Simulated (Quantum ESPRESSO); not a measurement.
## Au (Gold): heat capacity C_V against temperature, fitted and tested on a withheld row

The database entry behind the starting cell differs from later determinations by our own check (0.1 to 0.3 % short, probably kX units), so it need not match the best structure at ambient conditions.

System: Au (Gold), 1 Au in the cell, space group Fm-3m. Cell as run: a = 2.860, b = 2.860, c = 2.860 Å, angles 60.0, 60.0, 60.0°, 1 atoms. From the study “Au (Gold): phonons and their coupling to the electrons”.

Method: DFT LDA, scalar-relativistic, plane waves, GBRV ultrasoft pseudopotentials (Quantum ESPRESSO 7.5). Settings shared by all rows: cutoff 40 Ry, 16×16×16 k-mesh, Marzari-Vanderbilt occupations, smearing width 0.02 Ry, 4×4×4 q-mesh, acoustic sum rule “crystal”, DOS mesh 19×19×19. These are harmonic frequencies at zero temperature: anharmonic shifts and linewidths and thermal expansion are left out. Spin-orbit coupling is left out, which can matter for the heavy elements here.

Harmonic thermodynamic functions per atom, summed over the density of states scaled to three modes an atom; melting is ignored.

Computed values, one withheld:

| temperature (K) | heat capacity C_V (J/mol-atom/K) |
| --- | --- |
| 0 | 0.00 |
| 50 | 14.31 |
| 100 | 21.20 |
| 200 | 23.90 |
| 300 | 24.47 |
| 400 | ? |
| 500 | 24.77 |
| 600 | 24.82 |
| 700 | 24.86 |
| 800 | 24.88 |
| 900 | 24.89 |
| 1000 | 24.90 |

Fit the rows given and predict the heat capacity C_V at temperature = 400 K.

**Law.** At high temperature the harmonic heat capacity approaches 3R as C_V = 3R (1 − Θ²/20T² + b/T⁴), a parabola in 1/T², with Θ the second-moment Debye temperature. Only rows above 0.85 × 3R are used. In symbols, C_V = c0 + c1 w + c2 w², w = 10⁴/T², with heat capacity C_V in J/mol-atom/K.

**Fit.** Least squares on 8 rows gives c0 = 24.9448, c1 = -4.3633 and c2 = 0.73833.

| temperature (K) | w | computed | fit | computed − fit |
| --- | --- | --- | --- | --- |
| 200 | 0.25 | 23.90 | 23.900 | 0.000 |
| 300 | 0.11111 | 24.47 | 24.469 | 0.001 |
| 500 | 0.04 | 24.77 | 24.771 | -0.001 |
| 600 | 0.027778 | 24.82 | 24.824 | -0.004 |
| 700 | 0.020408 | 24.86 | 24.856 | 0.004 |
| 800 | 0.015625 | 24.88 | 24.877 | 0.003 |
| 900 | 0.012346 | 24.89 | 24.891 | -0.001 |
| 1000 | 0.01 | 24.90 | 24.901 | -0.001 |

The intercept, 24.94, stands against 3R = 24.94 J/(mol K). From the linear term, Θ = √(−20 × 10⁴ c1 / c0) = 187 K.

**Prediction.** At temperature = 400 K, w = 0.0625, so the law predicts 24.675 J/mol-atom/K. The computed value is 24.68 J/mol-atom/K, within one unit of its last digit of the prediction. The row lies between fitted rows, so this is an interpolation. The miss is of the size of the rounding of the printed values.

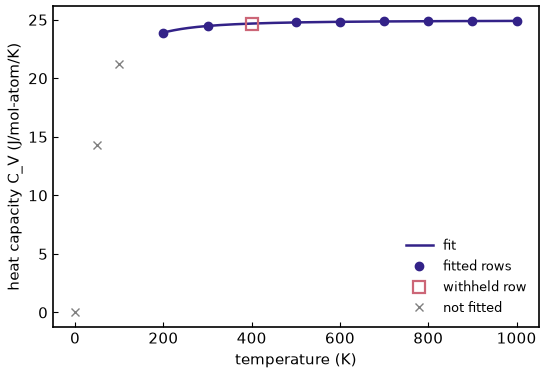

The rows, the fitted law and the withheld row.

Measured cost of this study's runs, whether or not they are used above (LDA, Au, 1 atom, k-mesh 16×16×16, cutoff 40 Ry, q-mesh 4×4×4), on shared hosts:

| program | run | hardware | wall time |
| --- | --- | --- | --- |
| Quantum ESPRESSO's ph.x | phonons by linear response | 4 MPI ranks of Arm Neoverse V1 | 22 min |
| Quantum ESPRESSO's matdyn.x | phonon density of states, Eliashberg function | 1 thread of Arm Neoverse V1 | 23 s |

Each time is that of one step. Some steps read the files of earlier runs, which need not all be listed here.

[Hosts, paths, dates, database ids (printed as entryN), source tags and the programs' standing remarks are cut or masked in the printed files.]
